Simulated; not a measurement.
# Phonons of Bi2Te3 (Tellurobismuthite, R-3m) against volume

Wanted: Grüneisen parameters and pressure coefficients of the modes of Bi2Te3 (Tellurobismuthite, R-3m).

Calculated with an electronic-structure code; DFT PBEsol+D3(BJ), scalar-relativistic, plane waves, PAW; PAW set soft_1.

**What experiment says.**

For Bi2Te3, rhombohedral Bi2Te3 type (hexagonal axes) (literature value for undoped Bi2Te3), “Magnetic Transition to Antiferromagnetic Phase in Gadolinium Substituted Topological Insulator Bi2Te3” (2015, pmc:4431390) quotes earlier work: lattice constant a (a, hexagonal cell) 4.383 Å [Cited literature experimental value, quoted in the theory part as input to the …]; lattice constant c (c, hexagonal cell) 30.487 Å [Cited literature experimental value, quoted in the theory part as input to the …].

“Phonon mode calculations and Raman spectroscopy of the bulk-insulating topological insulator BiSbTeSe2” (2018, arxiv:1811.12168) quotes from earlier work for Bi2Te3, tetradymite (bulk crystal): Raman mode (Eg (low)) 35.8 cm⁻¹ [comparison value; measurement temperature not stated]; Raman mode (A1g (low)) 62.5 cm⁻¹ [comparison value; measurement temperature not stated]; Raman mode (Eg (high)) 103 cm⁻¹ [comparison value; measurement temperature not stated]; Raman mode (A1g (high)) 134 cm⁻¹ [comparison value; measurement temperature not stated].

“Revealing electrically undetectable room temperature surface-mobility of bulky topological insulators by spectroscopic techniques” (2019, arxiv:1905.01429) reports for Bi2Te3, rhombohedral tetradymite, by terahertz time-domain spectroscopy (single crystal cleaved to 6 micrometre thickness, 300 K): infrared mode (Eu infrared-active phonon (alpha phonon), TO at Gamma) 1.7 THz [Asymmetric Fano-like line; bulk spectrum extracted by transfer-matrix modelling of …].

Most raw output is cut from this account.

## Step 1: Starting point

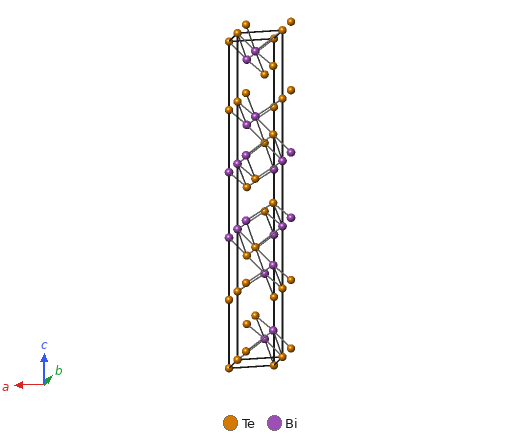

The cell as given, from a free direction (tellurium orange, bismuth purple). 1×2×1 cells are drawn. This picture shows the conventional cell, with its axes. Bonds to atoms that aren't drawn are left out. Some periodic images of atoms are drawn too.

## Step 2: Relaxation

Harmonic phonons are second derivatives at a point where the forces vanish, and they are wanted at zero stress, so atoms and cell are relaxed first.

The input, input.yaml:

```yaml
crystal:
  lattice:
    - [2.193, 1.2661291403, 10.1656666667]
    - [-2.193, 1.2661291403, 10.1656666667]
    - [0.0, -2.5322582807, 10.1656666667]
  atoms:
    - { symbol: Te, position: [1.0, 0.0, 0.0] }
    - { symbol: Te, position: [0.2095, 0.2095, 0.2095] }
    - { symbol: Te, position: [0.7905, 0.7905, 0.7905] }
    - { symbol: Bi, position: [0.4, 0.4, 0.4] }
    - { symbol: Bi, position: [0.6, 0.6, 0.6] }
kpoints:
  mp_grid: { grid: [9, 9, 9] }
hamiltonian:
  xc: pbesol
  dispersion: d3bj
  pseudopotentials: { kind: paw, paw: { folder: soft_1 }, xc_functional: pbe }
scf:
  occupations: { method: gaussian, width: 0.01 }
output:
  forces: true
  stress: true
  eigenvalues: true
  write_density: true
  write_potential: true
  elf: true
  volumetric_format: npy
relax:
  adjacent_minimum: "off"
  f_tol: 0.005
  max_steps: 80
  cell: { stress_tol: 0.05 }
```

The run is started by

```console
dft run input.yaml --threads 8 --pin off --max-ram 16384MiB --backend cpu --events-out ev --progress --plain --runs-dir out
```

Elapsed: 43 s, on 8 threads of Arm Neoverse V1, shared host; peak memory 0.97 GiB; 5.6 min of CPU time.

The steps of the relaxation:

```tsv
step	energy less that of the first step (eV)	largest force component (eV/Å)	pressure (GPa)	volume (Å³)
1	0.0000	0.1249	-2.66	169.36
2	-0.0369	0.4496	2.26	155.38
3	-0.0843	0.0048	-0.15	159.80
4	-0.0860	0.0105	-0.03	159.44
5	-0.0861	0.0054	0.00	159.28
6	-0.0861	0.0007	0.00	159.27
7*	-0.0847	0.0008	0.00	159.27
```

Relaxation steps marked * repeat the geometry before them on a plane-wave basis chosen anew for their cell, so energy and pressure can jump there.

The run keeps the 12 symmetry operations that it works with, so distortions that break them were not tested.

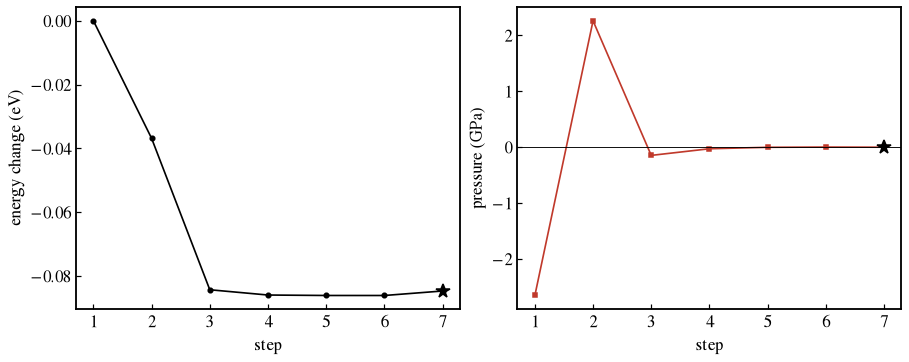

Energy and pressure along the relaxation. Stars mark steps on a basis chosen anew.

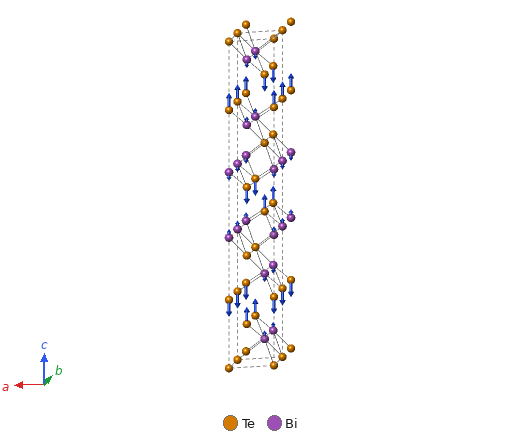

Displacements in the relaxation, exaggerated, measured against the changing cell; the longest in the cell stands for 0.06 Å. Bonds to atoms that aren't drawn are left out. 1×2×1 conventional cells are drawn. Some periodic images of atoms are drawn too.

```tsv
conventional cell, symmetrised	before	after	change
a (Å)	4.386	4.316	-1.6 %
b (Å)	4.386	4.316	-1.6 %
c (Å)	30.497	29.621	-2.9 %
volume (Å³/atom)	33.87	31.85	-6.0 %
```

The atoms that moved most (Å, as changes of fractional coordinates times the final cell):

```tsv
atom	dx	dy	dz	length
Te2	0.000	0.000	-0.062	0.062
Te3	0.000	0.000	0.062	0.062
Bi4	0.000	0.000	0.022	0.022
Bi5	0.000	0.000	-0.022	0.022
```

Numbers from this step:

```
pressure          : -0.002631 GPa
gap on the k-mesh : 0.1795 eV
volume per atom   : 31.85 Å³
```

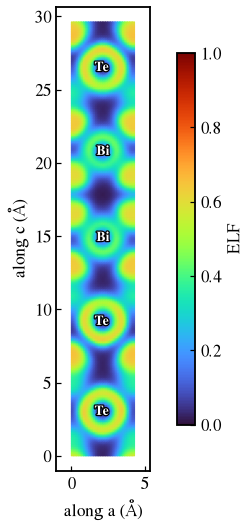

ELF in the ac plane of the conventional cell at fractional y = 0.000, with atoms of Te and Bi within 0.2 Å of it. It is the smooth field of the valence electrons, not physical close to the nuclei. The map starts off the cell's origin, so that atoms lie inside it.

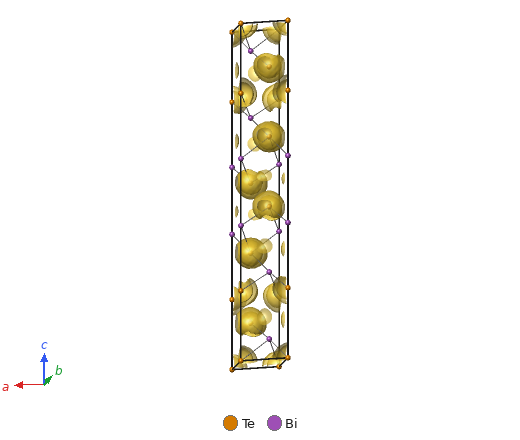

Surface of ELF = 0.57. Bonds to atoms that aren't drawn are left out.

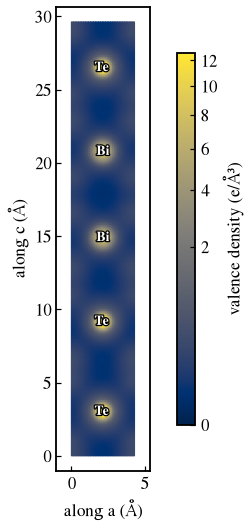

Valence density in the ac plane of the conventional cell at fractional y = 0.000, with atoms of Te and Bi within 0.2 Å of it. It is the smooth field of the valence electrons, not physical close to the nuclei. The map starts off the cell's origin, so that atoms lie inside it. The colour scale is stretched toward low values.

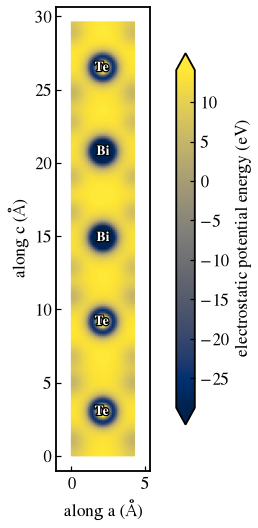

Electrostatic potential energy in the ac plane of the conventional cell at fractional y = 0.000, with atoms of Te and Bi within 0.2 Å of it. With pseudopotentials it is smooth inside the atoms' cores, unlike the true potential. The map starts off the cell's origin, so that atoms lie inside it.

In this step the volume went from 33.87 to 31.85 Å³/atom.

## Step 3: Tight relaxation

Phonons need small forces and stress, so the relaxation is finished with tight tolerances on 9×9×9 k points.

input.yaml, the sections that differ from step 2:

```yaml
crystal:
  lattice:
    - [2.1578921151, 1.2458595935, 9.8737487345]
    - [-2.1578921151, 1.2458595935, 9.8737487345]
    - [0.0, -2.4917191871, 9.8737487345]
  atoms:
    - { symbol: Te, position: [1.0, 0.0, 0.0] }
    - { symbol: Te, position: [0.2073989951, 0.2073989951, 0.2073989951] }
    - { symbol: Te, position: [0.7926010049, 0.7926010049, 0.7926010049] }
    - { symbol: Bi, position: [0.4007287574, 0.4007287574, 0.4007287574] }
    - { symbol: Bi, position: [0.5992712426, 0.5992712426, 0.5992712426] }
output:
  forces: true
  stress: true
  eigenvalues: true
relax:
  adjacent_minimum: "off"
  f_tol: 0.001
  max_steps: 60
  cell: { stress_tol: 0.01 }
# kpoints, hamiltonian, scf: as in step 2
```

Elapsed: 12 s, on 8 threads; peak memory 0.91 GiB; 91 s of CPU time.

Little changed from the start: no atom moved by 0.005 Å and no cell edge by 0.1 %.

The largest force component left is 0.79 meV/Å and the pressure is -0.003 GPa, within the tolerances set. The cell now holds 31.85 Å³/atom.

## Step 4: Zone-centre response at rest

The force constants come from the linear response of the density to a displacement.

The modes at rest are the reference of the series.

Edit input.yaml of step 3 so:

```diff
@@ -20,9 +20,4 @@
 output:
-  forces: true
-  stress: true
   eigenvalues: true
-relax:
-  adjacent_minimum: "off"
-  f_tol: 0.001
-  max_steps: 60
-  cell: { stress_tol: 0.01 }
+phonons:
+  method: dfpt
```

It took 6.3 min on 8 threads; peak memory 4.8 GiB; 49 min of CPU time.

Numbers from this step:

| Quantity | Value |
| --- | --- |
| sum-rule residual before enforcement | 2.37e-4 eV/Å² |
| point group | -3m |
| highest optical mode at the zone centre (no LO-TO term) | 144.8 cm⁻¹ |
| lowest optical zone-centre mode | 45.95 cm⁻¹ |

Without the LO-TO term. Patterns of degenerate modes are one choice out of their space. Modes at Γ, with each element's share of the kinetic energy:

```tsv
mode	frequency (cm⁻¹)	symmetry	Te %	Bi %
1	0.0	acoustic	48	52
2	0.0	acoustic	48	52
3	0.0	acoustic	48	52
4	46.0	Eg	26	74
5	46.0	Eg	26	74
6	70.6	A1g	43	57
7	77.8	Eu	57	43
8	77.8	Eu	57	43
9	103.0	Eu	95	5
10	103.0	Eu	95	5
11	108.3	A2u	91	9
12	117.4	Eg	74	26
13	117.4	Eg	74	26
14	132.2	A2u	61	39
15	144.8	A1g	57	43
```

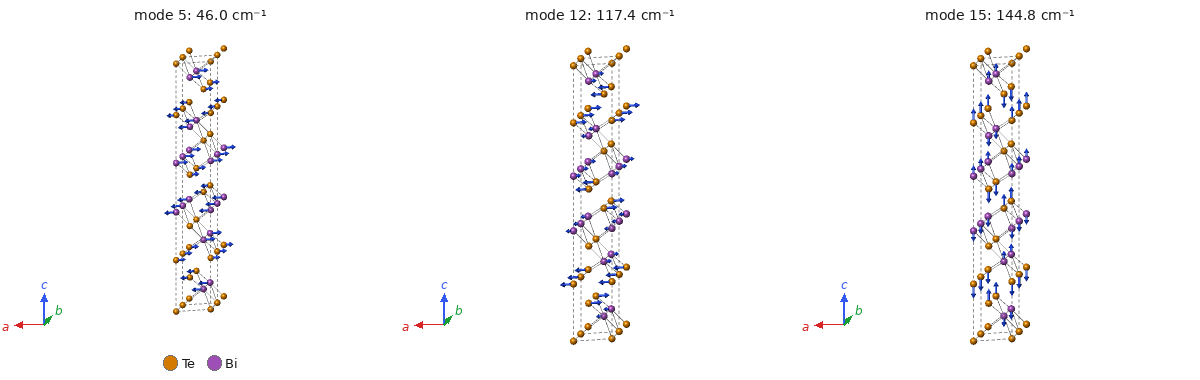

Displacement patterns of modes 5, 12 and 15 at Γ; arrows are exaggerated. Bonds to atoms that aren't drawn are left out. 1×2×1 conventional cells are drawn. Some periodic images of atoms are drawn too.

Before it was imposed, the acoustic sum rule was missed by 2.4e-4 eV/Å². Small misses are needed for a sound result but don't prove that mesh and cutoff are converged. The lowest optical mode is real, 46.0 cm⁻¹.

## Step 5: A member of the series: 1.06 times the volume at rest

The cell is set to 1.06 times the volume at rest, and shape and atoms relax at that volume.

input.yaml, the sections that differ from step 4:

```yaml
crystal:
  lattice:
    - [2.1975715089, 1.2687685022, 10.0916309694]
    - [-2.1975715089, 1.2687685022, 10.0916309694]
    - [0.0, -2.5375370045, 10.0916309694]
  atoms:
    - { symbol: Te, position: [1.0, 0.0, 0.0] }
    - { symbol: Te, position: [0.2091699249, 0.2091699249, 0.2091699249] }
    - { symbol: Te, position: [0.7908300751, 0.7908300751, 0.7908300751] }
    - { symbol: Bi, position: [0.4001607476, 0.4001607476, 0.4001607476] }
    - { symbol: Bi, position: [0.5998392524, 0.5998392524, 0.5998392524] }
output:
  forces: true
  stress: true
  eigenvalues: true
relax:
  adjacent_minimum: "off"
  f_tol: 0.001
  max_steps: 60
  cell: { stress_tol: 0.01, fix: [volume] }
# kpoints, hamiltonian, scf: as in step 4
# phonons: removed
```

The job ended after 37 s (8 threads; peak memory 0.96 GiB; 4.7 min of CPU time).

Step by step:

```tsv
step	energy less that of the first step (eV)	largest force component (eV/Å)	pressure (GPa)	volume (Å³)
1	0.0000	0.1163	-2.58	168.83
2	-0.0022	0.0581	-2.25	168.83
3	-0.0031	0.0036	-2.29	168.83
4	-0.0032	0.0047	-2.26	168.83
5	-0.0032	0.0021	-2.25	168.83
6	-0.0032	0.0001	-2.25	168.83
7*	-0.0032	0.0001	-2.25	168.83
```

Relaxation steps marked * repeat the geometry before them on a plane-wave basis chosen anew for their cell, so energy and pressure can jump there.

Forces are held to the 12 operations that the run works with; a distortion that breaks them can't arise in this run.

```tsv
conventional cell, symmetrised	before	after	change
a (Å)	4.395	4.388	-0.2 %
b (Å)	4.395	4.388	-0.2 %
c (Å)	30.275	30.377	+0.3 %
volume (Å³/atom)	33.77	33.77	-0.0 %
```

The atoms that moved most (Å, as changes of fractional coordinates times the final cell):

```tsv
atom	dx	dy	dz	length
Te2	0.000	0.000	0.034	0.034
Te3	0.000	0.000	-0.034	0.034
Bi4	0.000	0.000	-0.013	0.013
Bi5	0.000	0.000	0.013	0.013
```

The relaxed structure:

```cif
data_structure
_symmetry_space_group_name_H-M 'P 1'
_symmetry_Int_Tables_number 1
_cell_length_a 10.4379
_cell_length_b 10.4379
_cell_length_c 10.4379
_cell_angle_alpha 24.266
_cell_angle_beta 24.266
_cell_angle_gamma 24.266
_cell_volume 168.83
loop_
_atom_site_label
_atom_site_type_symbol
_atom_site_fract_x
_atom_site_fract_y
_atom_site_fract_z
_atom_site_occupancy
Te1 Te 0.00000 0.00000 0.00000 1
Te2 Te 0.21030 0.21030 0.21030 1
Te3 Te 0.78970 0.78970 0.78970 1
Bi4 Bi 0.39972 0.39972 0.39972 1
Bi5 Bi 0.60028 0.60028 0.60028 1
```

Numbers from this step:

- pressure: -2.248 GPa
- gap on the k-mesh: 0.2234 eV
- volume per atom: 33.77 Å³

The largest force component left is 0.13 meV/Å, at a pressure of -2.25 GPa.

## Step 6: Zone-centre modes of the member: 1.06 times the volume at rest

The zone-centre modes follow for 1.06 times the volume at rest.

input.yaml, the sections that differ from step 5:

```yaml
crystal:
  lattice:
    - [2.1938592804, 1.2666252461, 10.1258119544]
    - [-2.1938592804, 1.2666252461, 10.1258119544]
    - [0.0, -2.5332504922, 10.1258119544]
  atoms:
    - { symbol: Te, position: [1.0, 0.0, 0.0] }
    - { symbol: Te, position: [0.2102998039, 0.2102998039, 0.2102998039] }
    - { symbol: Te, position: [0.7897001961, 0.7897001961, 0.7897001961] }
    - { symbol: Bi, position: [0.3997233114, 0.3997233114, 0.3997233114] }
    - { symbol: Bi, position: [0.6002766886, 0.6002766886, 0.6002766886] }
output:
  eigenvalues: true
phonons:
  method: dfpt
# kpoints, hamiltonian, scf: as in step 5
# relax: removed
```

The job ended after 6.5 min (8 threads; peak memory 5.1 GiB; 51 min of CPU time).

Numbers from this step:

```yaml
sum_rule_residual_before_enforcement: 2.76e-4 eV/Å²
highest_optical_mode_at_the_zone_centre_no_lo_to_term: 138.2 cm⁻¹
lowest_optical_zone_centre_mode: 40.11 cm⁻¹
```

Without the LO-TO term. Patterns of degenerate modes are one choice out of their space. The modes at Γ (shares of kinetic energy by element, %):

```tsv
mode	frequency (cm⁻¹)	symmetry	Te %	Bi %
1	0.0	acoustic	48	52
2	0.0	acoustic	48	52
3	0.0	acoustic	48	52
4	40.1	Eg	29	71
5	40.1	Eg	29	71
6	59.8	A1g	47	53
7	68.6	Eu	57	43
8	68.6	Eu	57	43
9	99.3	Eu	95	5
10	99.3	Eu	95	5
11	103.3	A2u	92	8
12	109.2	Eg	71	29
13	109.2	Eg	71	29
14	128.2	A2u	60	40
15	138.2	A1g	53	47
```

Without the LO-TO term the lowest optical mode is real, 40.1 cm⁻¹, and the highest lies at 138.2 cm⁻¹.

Between step 4 and this run (volume ratio 1.06) the value for the highest optical mode at the zone centre (no LO-TO term) moves from 145 cm⁻¹ to 138 cm⁻¹ (-5 %).

## Step 7: Relaxation of a member: 0.92 times the volume at rest

The cell is set to 0.92 times the volume at rest, and shape and atoms relax at that volume.

input.yaml, the sections that differ from step 6:

```yaml
crystal:
  lattice:
    - [2.0948966833, 1.2094891639, 9.6383820359]
    - [-2.0948966833, 1.2094891639, 9.6383820359]
    - [0.0, -2.4189783282, 9.6383820359]
  atoms:
    - { symbol: Te, position: [1.0, 0.0, 0.0] }
    - { symbol: Te, position: [0.2054756088, 0.2054756088, 0.2054756088] }
    - { symbol: Te, position: [0.7945243912, 0.7945243912, 0.7945243912] }
    - { symbol: Bi, position: [0.4011376951, 0.4011376951, 0.4011376951] }
    - { symbol: Bi, position: [0.5988623049, 0.5988623049, 0.5988623049] }
output:
  forces: true
  stress: true
  eigenvalues: true
relax:
  adjacent_minimum: "off"
  f_tol: 0.001
  max_steps: 60
  cell: { stress_tol: 0.01, fix: [volume] }
# kpoints, hamiltonian, scf: as in step 6
# phonons: removed
```

Run time: 24 s. Hardware: 8 threads; peak memory 0.88 GiB.

The steps of the relaxation:

```tsv
step	energy less that of the first step (eV)	largest force component (eV/Å)	pressure (GPa)	volume (Å³)
1	0.0000	0.1262	5.28	146.53
2	-0.0001	0.1283	4.89	146.53
3	-0.0021	0.0015	5.07	146.53
4	-0.0021	0.0002	5.07	146.53
5*	-0.0021	0.0002	5.07	146.53
```

Relaxation steps marked * repeat the geometry before them on a plane-wave basis chosen anew for their cell, so energy and pressure can jump there.

Forces are held to the 12 operations that the run works with; a distortion that breaks them can't arise in this run.

```tsv
conventional cell, symmetrised	before	after	change
a (Å)	4.190	4.184	-0.1 %
b (Å)	4.190	4.184	-0.1 %
c (Å)	28.915	28.997	+0.3 %
volume (Å³/atom)	29.31	29.31	+0.0 %
```

The atoms that moved most (Å, as changes of fractional coordinates times the final cell):

```tsv
atom	dx	dy	dz	length
Te3	0.000	0.000	0.015	0.015
Te2	0.000	0.000	-0.015	0.015
```

Final coordinates:

```cif
data_structure
_symmetry_space_group_name_H-M 'P 1'
_symmetry_Int_Tables_number 1
_cell_length_a 9.9629
_cell_length_b 9.9629
_cell_length_c 9.9629
_cell_angle_alpha 24.241
_cell_angle_beta 24.241
_cell_angle_gamma 24.241
_cell_volume 146.53
loop_
_atom_site_label
_atom_site_type_symbol
_atom_site_fract_x
_atom_site_fract_y
_atom_site_fract_z
_atom_site_occupancy
Te1 Te 0.00000 0.00000 0.00000 1
Te2 Te 0.20496 0.20496 0.20496 1
Te3 Te 0.79504 0.79504 0.79504 1
Bi4 Bi 0.40121 0.40121 0.40121 1
Bi5 Bi 0.59879 0.59879 0.59879 1
```

Numbers from this step:

| Quantity | Value |
| --- | --- |
| pressure | 5.072 GPa |
| gap on the k-mesh | 0.1924 eV |
| volume per atom | 29.31 Å³ |

The largest force component left is 0.24 meV/Å, at a pressure of 5.07 GPa.

[end of part 1 of 2]

[Logs are printed without paths, hosts, clocks, repeated set-up lines and the standing remarks that a program may print on its own settings, such as how far it seeks lower states.]

[Hosts, paths, dates, database ids (printed as entryN), source tags and the programs' standing remarks are cut or masked in the printed files.]
